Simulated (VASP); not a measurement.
# Single-point calculation of BN

BN (Pnma, 8 atoms in the cell), computed with Kohn-Sham DFT of a periodic cell, LDA, VASP PAW LDA potentials, minimal, no spin polarisation (VASP 6.6.1).

The structure derives from a Materials Project entry. It belongs to a series of runs on one base structure; here: grid = ENCUT=460 k=2x3x2 ISMEAR=0 SIGMA=0.05 PREC=Accurate EDIFF=1e-07 LREAL=False ADDGRID=False LASPH=True.

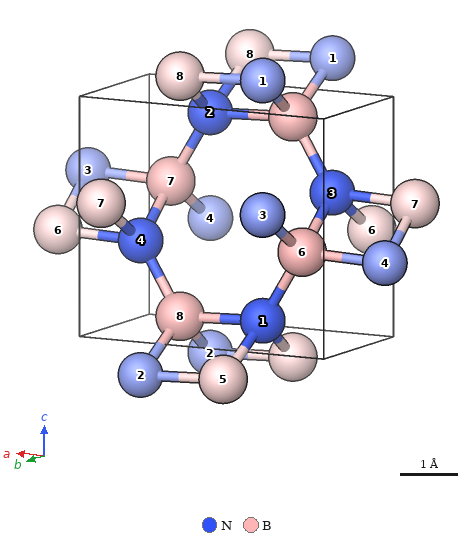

The structure as given in the input (ball-and-stick view of the cell of the calculation, seen at an oblique angle; neighbours outside the cell are drawn fainter; atoms are numbered from 1 in the order of the input). Near neighbours in the crystal (not all of them lie inside the picture): N has 4 B at 1.51 to 1.65 Å; B has 4 N at 1.51 to 1.65 Å.

### INCAR
```
SYSTEM = BN
  PREC = Accurate
  ENCUT = 460
  EDIFF = 1E-7
  ISMEAR = 0
  SIGMA = 0.05
  LREAL = .FALSE.
  LASPH = .TRUE.
  NELM = 100
  ALGO = Normal
  ISIF = 2
  LWAVE = .FALSE.
  LCHARG = .FALSE.
  GGA = CA
  NBANDS = 26
  ADDGRID = .FALSE.
```

### KPOINTS
```
regular mesh
0
G
  2 3 2
  0 0 0
```

### POSCAR
```
BN
1.0
    4.8800890000      0.0000000000      0.0000000000
    0.0000000000      2.5914640000      0.0000000000
    0.0000000000      0.0000000000      4.2920490000
N B
4 4
Direct
    0.3211300000      0.7500000000      0.1064860000
    0.6788700000      0.2500000000      0.8935140000
    0.1788700000      0.2500000000      0.6064860000
    0.8211300000      0.7500000000      0.3935140000
    0.3404130000      0.2500000000      0.9070960000
    0.1595870000      0.7500000000      0.4070960000
    0.8404130000      0.2500000000      0.5929040000
    0.6595870000      0.7500000000      0.0929040000
```

Hardware: 1 thread of AMD EPYC (Zen 5), 450 GiB of memory available, shared host.

Launched with:
```bash
cat potpaw_LDA.64/N/POTCAR potpaw_LDA.64/B/POTCAR > POTCAR
mpirun -np 1 vasp_std > vasp.out
```

### OSZICAR
```
N       E                     dE             d eps       ncg     rms          rms(c)
DAV:   1     0.942277676630E+02    0.94228E+02   -0.15520E+04   416   0.108E+03
DAV:   2    -0.750730028377E+02   -0.16930E+03   -0.16165E+03   574   0.247E+02
DAV:   3    -0.808681925900E+02   -0.57952E+01   -0.57658E+01   566   0.428E+01
DAV:   4    -0.809085043247E+02   -0.40312E-01   -0.40285E-01   526   0.397E+00
DAV:   5    -0.809090156970E+02   -0.51137E-03   -0.51122E-03   558   0.441E-01    0.135E+01
DAV:   6    -0.761160594550E+02    0.47930E+01   -0.11080E+01   472   0.188E+01    0.596E+00
DAV:   7    -0.756531835816E+02    0.46288E+00   -0.65925E-01   516   0.460E+00    0.370E+00
DAV:   8    -0.755095808188E+02    0.14360E+00   -0.26101E-01   486   0.284E+00    0.412E-01
DAV:   9    -0.755053414135E+02    0.42394E-02   -0.15384E-02   500   0.768E-01    0.205E-01
DAV:  10    -0.755053441312E+02   -0.27177E-05   -0.76568E-04   550   0.181E-01    0.421E-02
DAV:  11    -0.755053430833E+02    0.10479E-05   -0.14066E-04   496   0.712E-02    0.213E-02
DAV:  12    -0.755053431649E+02   -0.81654E-07   -0.13471E-05   544   0.235E-02    0.634E-03
DAV:  13    -0.755053433023E+02   -0.13739E-06   -0.12184E-06   494   0.701E-03    0.158E-03
DAV:  14    -0.755053433081E+02   -0.57930E-08   -0.71777E-08   262   0.179E-03
   1 F= -.75505343E+02 E0= -.75505343E+02  d E =-.127572E-10
```

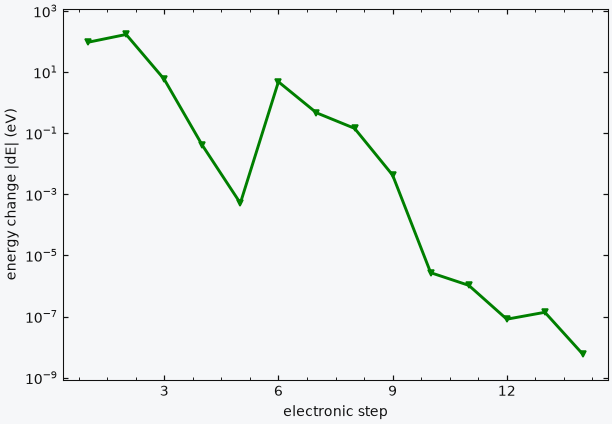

Convergence of the self-consistent field: energy change |dE| against the electronic step. It takes 14 electronic steps. The density is held fixed in the first few steps, and dE rises again when its update begins.

### Parts of OUTCAR
```
SYSTEM = BN
   PREC = Accurate
   ENCUT = 460
   EDIFF = 1E-7
   ISMEAR = 0
   LREAL = .FALSE.
   LASPH = .TRUE.
   NELM = 100
   ISIF = 2
   GGA = CA

 Found      8 irreducible k-points:

 Following reciprocal coordinates:
            Coordinates               Weight
  0.000000  0.000000  0.000000      1.000000
  0.500000  0.000000  0.000000      1.000000
  0.000000  0.333333  0.000000      2.000000
  0.500000  0.333333  0.000000      2.000000
  0.000000  0.000000  0.500000      1.000000
  0.500000  0.000000  0.500000      1.000000
   k-points           NKPTS =      8   k-points in BZ     NKDIM =      8   number of bands    NBANDS=     26
   number of dos      NEDOS =    301   number of ions     NIONS =      8
   total plane-waves  NPLWV =  19440
   dimension x,y,z NGX =    36 NGY =   18 NGZ =   30
   dimension x,y,z NGXF=    72 NGYF=   36 NGZF=   60
   ions per type =               4   4
   NGX,Y,Z   is equivalent  to a cutoff of  12.26, 11.55, 11.62 a.u.
   NGXF,Y,Z  is equivalent  to a cutoff of  24.53, 23.09, 23.24 a.u.
 SYSTEM =  BN
   PREC   = accura    normal or accurate (medium, high low for compatibility)
   ISTART =      0    job   : 0-new  1-cont  2-samecut
   ICHARG =      2    charge: 1-file 2-atom 10-const
   ISPIN  =      1    spin polarized calculation?
   LNONCOLLINEAR =      F non collinear calculations
   LSORBIT =      F    spin-orbit coupling
   LASPH  =      T    aspherical Exc in radial PAW
   ENCUT  =  460.0 eV  33.81 Ry    5.81 a.u.   8.53  4.53  7.51*2*pi/ulx,y,z
   NELM   =    100;   NELMIN=  2; NELMDL= -5     # of ELM steps
   EDIFF  = 0.1E-06   stopping-criterion for ELM
   LREAL  =      F    real-space projection
   EDIFFG = 0.1E-05   stopping-criterion for IOM
   NSW    =      0    number of steps for IOM
   IBRION =     -1    ionic relax: 0-MD 1-quasi-New 2-CG
   NFREE  =      0    steps in history (QN), initial steepest desc. (CG)
   ISIF   =      2    stress and relaxation
   ISYM   =      2    0-nonsym 1-usesym 2-fastsym
   POTIM  = 0.5000    time-step for ionic-motion
   TEBEG  =    0.0;   TEEND  =   0.0 temperature during run
   PSTRESS=    0.0 pullay stress
   NELECT =      32.0000    total number of electrons
   NUPDOWN=      -1.0000    fix difference up-down
   EMIN   =  10.00;   EMAX   =-10.00  energy-range for DOS
   EFERMI =   0.00;   METHOD = LEGACY
   ISMEAR =     0;   SIGMA  =   0.05  broadening in eV -4-tet -1-fermi 0-gaus
   EFERMI_NEDOS =   21; number of points for ismear=-14 and -15
   IALGO  =     38    algorithm
   IMIX   =      4    mixing-type and parameters
     AMIX     =   0.40;   BMIX     =  1.00
     AMIX_MAG =   1.60;   BMIX_MAG =  1.00
  volume/ion in A,a.u.               =       6.78        45.79
  Fermi-wavevector in a.u.,A,eV,Ry     =   1.372711  2.594047 25.637923  1.884334
  Thomas-Fermi vector in A             =   2.498293
   LORBIT       =      0    0 simple, 1 ext, 2 COOP (PROOUT), +10 PAW based schemes
   GGA     = CA    functional components
   LHFCALC =     F    Hartree Fock is set to
   AEXX    =    0.0000 exact exchange contribution
   IVDW    =     0    specifies the selected vdW correction
   LEPSILON=     F    determine dielectric tensor
   LRPA    =     F    only Hartree local field effects (RPA)
 non-spin polarized calculation
 Gauss-broadening in eV      SIGMA  =   0.05
  energy-cutoff  :      460.00
  volume of cell :       54.28
 maximum number of plane-waves:      1239
 NGX is ok and might be reduce to    36
   NGX = 17   NGY =  9   NGZ = 15

 number of electron      32.0000007 magnetization

 Free energy of the ion-electron system (eV)
  ---------------------------------------------------
  ext. energy  EPLUGINS =         0.00000000
  ---------------------------------------------------
  free energy    TOTEN  =       -75.50534331 eV

  energy without entropy =      -75.50534331  energy(sigma->0) =      -75.50534331

 E-fermi :   5.7846     XC(G=0): -12.1696     alpha+bet :-14.8428

 val. band max:        5.5664298689   @ k =   0.0000   0.0000   0.0000
 cond. band min:      11.1833237762   @ k =   0.5000   0.0000   0.5000
 fundamental gap:      5.6168939073
 Fermi energy:         5.7845578185

 k-point     1 :       0.0000    0.0000    0.0000
  band No.  band energies     occupation
      1     -13.8794      2.00000
      2     -11.2903      2.00000
      3     -10.2480      2.00000
      4      -8.4843      2.00000
      5      -3.1877      2.00000
      6      -2.5615      2.00000
      7      -1.7495      2.00000
      8      -1.3459      2.00000
      9       0.4972      2.00000
     10       1.0258      2.00000
     11       2.9374      2.00000
     12       3.1362      2.00000
     13       4.6011      2.00000
     14       5.2438      2.00000
     15       5.3704      2.00000
     16       5.5664      2.00000
     17      12.0116      0.00000
     18      12.6473      0.00000
     19      13.5467      0.00000
     20      13.6513      0.00000
     21      14.3823      0.00000
     22      14.4167      0.00000
     23      14.4454      0.00000
     24      15.6880      0.00000
     25      17.1025      0.00000
     26      17.7242      0.00000

 k-point     2 :       0.5000    0.0000    0.0000
  band No.  band energies     occupation
      1     -12.9950      2.00000
      2     -12.9950      2.00000
      3      -8.9079      2.00000
      4      -8.9079      2.00000
      5      -3.6964      2.00000
      6      -3.6964      2.00000
      7      -0.1386      2.00000
      8      -0.1386      2.00000
      9       1.2393      2.00000
     10       1.2393      2.00000
     11       2.7251      2.00000
     12       2.7251      2.00000
     13       4.3888      2.00000
     14       4.3888      2.00000
     15       4.8308      2.00000
     16       4.8308      2.00000
     17      11.4239      0.00000
     18      11.4239      0.00000
     19      13.7482      0.00000
     20      13.7482      0.00000
     21      14.8282      0.00000
     22      14.8282      0.00000
     23      14.9212      0.00000
     24      14.9212      0.00000
     25      16.9868      0.00000
     26      16.9868      0.00000

 k-point     3 :       0.0000    0.3333    0.0000
  band No.  band energies     occupation
      1     -12.2155      2.00000
      2      -9.9443      2.00000
      3      -9.2083      2.00000
      4      -8.6901      2.00000
      5      -3.2722      2.00000
      6      -2.5993      2.00000
      7      -2.0995      2.00000
      8      -1.1102      2.00000
      9      -0.7975      2.00000
     10      -0.0341      2.00000
     11       0.0647      2.00000
     12       1.5094      2.00000
     13       1.7802      2.00000
     14       2.6412      2.00000
     15       3.4403      2.00000
     16       4.6986      2.00000
     17      12.2432      0.00000
     18      12.9817      0.00000
     19      13.2692      0.00000
     20      14.2874      0.00000
     21      14.9463      0.00000
     22      17.0839      0.00000
     23      17.2816      0.00000
     24      18.0341      0.00000
     25      18.2641      0.00000
     26      19.0240      0.00000

 k-point     4 :       0.5000    0.3333    0.0000
  band No.  band energies     occupation
      1     -11.4115      2.00000
      2     -11.4115      2.00000
      3      -8.6255      2.00000
      4      -8.6255      2.00000
      5      -2.7723      2.00000
      6      -2.7723      2.00000
      7      -2.4205      2.00000
      8      -2.4205      2.00000
      9       0.3706      2.00000
     10       0.3706      2.00000
     11       1.3792      2.00000
     12       1.3792      2.00000
     13       1.8500      2.00000
     14       1.8500      2.00000
     15       3.7430      2.00000
     16       3.7430      2.00000
     17      11.7211      0.00000
     18      11.7211      0.00000
     19      14.6240      0.00000
     20      14.6240      0.00000
     21      15.7497      0.00000
     22      15.7497      0.00000
     23      17.3167      0.00000
     24      17.3167      0.00000
     25      18.2041      0.00000
     26      18.2041      0.00000

 k-point     5 :       0.0000    0.0000    0.5000
  band No.  band energies     occupation
      1     -12.8108      2.00000
      2     -12.8108      2.00000
      3      -9.3400      2.00000
      4      -9.3400      2.00000
      5      -3.9609      2.00000
      6      -3.9609      2.00000
      7       1.5371      2.00000
      8       1.5371      2.00000
      9       1.5768      2.00000
     10       1.5768      2.00000
     11       2.0526      2.00000
     12       2.0526      2.00000
     13       4.1048      2.00000
     14       4.1048      2.00000
     15       4.1990      2.00000
     16       4.1990      2.00000
     17      11.6592      0.00000
     18      11.6592      0.00000
     19      14.0017      0.00000
     20      14.0017      0.00000
     21      15.3272      0.00000
     22      15.3272      0.00000
     23      16.7021      0.00000
     24      16.7021      0.00000
     25      16.8310      0.00000
     26      16.8310      0.00000

 k-point     6 :       0.5000    0.0000    0.5000
  band No.  band energies     occupation
      1     -12.6160      2.00000
      2     -12.6160      2.00000
      3      -9.9567      2.00000
      4      -9.9567      2.00000
      5      -2.2431      2.00000
      6      -2.2431      2.00000
      7      -0.2762      2.00000
      8      -0.2762      2.00000
      9       1.6073      2.00000
     10       1.6073      2.00000
     11       2.3195      2.00000
     12       2.3195      2.00000
     13       4.0668      2.00000
     14       4.0668      2.00000
     15       4.2996      2.00000
     16       4.2996      2.00000
     17      11.1833      0.00000
     18      11.1833      0.00000
     19      14.0783      0.00000
     20      14.0783      0.00000
     21      14.3962      0.00000
     22      14.3962      0.00000
     23      17.2968      0.00000
     24      17.2968      0.00000
     25      17.5488      0.00000
     26      17.5488      0.00000

 [... further k-points ...]

------------------------ aborting loop because EDIFF is reached ----------------------------------------

  FORCE on cell =-STRESS in cart. coord.  units (eV):
  Direction    XX          YY          ZZ          XY          YZ          ZX
  --------------------------------------------------------------------------------------
  -------------------------------------------------------------------------------------
  Total       -4.1452908     -3.2891996     -4.2686284      0.0000000      0.0000000      0.0000000
  in kB     -122.3567651    -97.0874764   -125.9973286      0.0000000      0.0000000      0.0000000
  external PRESSURE =    -115.1471900 kB  Pullay stress =       0.0000000 kB

 VOLUME and BASIS-vectors are now :
 -----------------------------------------------------------------------------
  energy-cutoff  :      460.00
  volume of cell :       54.28
      direct lattice vectors                 reciprocal lattice vectors
     4.880089000  0.000000000  0.000000000     0.204914296  0.000000000  0.000000000
     0.000000000  2.591464000  0.000000000     0.000000000  0.385882266  0.000000000
     0.000000000  0.000000000  4.292049000     0.000000000  0.000000000  0.232988952

 POSITION                                       TOTAL-FORCE (eV/Angst)
 -----------------------------------------------------------------------------------
      1.56714      1.94360      0.45704         0.167341      0.000000     -0.146048
      3.31295      0.64787      3.83501        -0.167341     -0.000000      0.146048
      0.87290      0.64787      2.60307        -0.167341      0.000000     -0.146048
      4.00719      1.94360      1.68898         0.167341     -0.000000      0.146048
      1.66125      0.64787      3.89330        -0.026056      0.000000      0.150166
      0.77880      1.94360      1.74728         0.026056      0.000000      0.150166
      4.10129      0.64787      2.54477        -0.026056      0.000000     -0.150166
      3.21884      1.94360      0.39875         0.026056      0.000000     -0.150166
 -----------------------------------------------------------------------------------
    total drift:                                0.000000      0.000000     -0.000000

  FREE ENERGIE OF THE ION-ELECTRON SYSTEM (eV)
  ---------------------------------------------------
  free  energy   TOTEN  =       -75.5053433081 eV

  energy  without entropy=      -75.5053433081  energy(sigma->0) =      -75.50534331
```

### CONTCAR
```
BN
   1.00000000000000
     4.8800889999999999    0.0000000000000000    0.0000000000000000
     0.0000000000000000    2.5914640000000002    0.0000000000000000
     0.0000000000000000    0.0000000000000000    4.2920489999999996
  N               B
     4     4
Direct
     0.3211299999999966    0.7500000000000000    0.1064859999999967
     0.6788700000000034    0.2500000000000000    0.8935140000000033
     0.1788700000000034    0.2500000000000000    0.6064859999999967
     0.8211299999999966    0.7500000000000000    0.3935140000000033
     0.3404129999999981    0.2500000000000000    0.9070960000000028
     0.1595870000000019    0.7500000000000000    0.4070960000000028
     0.8404129999999981    0.2500000000000000    0.5929039999999972
     0.6595870000000019    0.7500000000000000    0.0929039999999972

  0.00000000E+00  0.00000000E+00  0.00000000E+00
  0.00000000E+00  0.00000000E+00  0.00000000E+00
  0.00000000E+00  0.00000000E+00  0.00000000E+00
  0.00000000E+00  0.00000000E+00  0.00000000E+00
  0.00000000E+00  0.00000000E+00  0.00000000E+00
  0.00000000E+00  0.00000000E+00  0.00000000E+00
  0.00000000E+00  0.00000000E+00  0.00000000E+00
  0.00000000E+00  0.00000000E+00  0.00000000E+00
```

### Results in brief

| quantity | value |
| --- | --- |
| outcome | converged |
| space group (tolerance 0.01 Å) | Pnma (62) |
| electrons treated | 32 |
| free energy | −75.5053 eV |
| Fermi energy | 5.785 eV |
| gap on the k-point mesh | 5.62 eV |
| pressure | −11.51 GPa |
| largest force (length of the vector) | 0.222 eV/Å |
| wall time | 6.2 s |
| peak memory | 0.09 GiB |

### Notes

Settings chosen away from the usual ones: grid = ENCUT=460 k=2x3x2 ISMEAR=0 SIGMA=0.05 PREC=Accurate EDIFF=1e-07 LREAL=False ADDGRID=False LASPH=True. The settings depart from the standard set-up of this series, which can bear on the numbers.
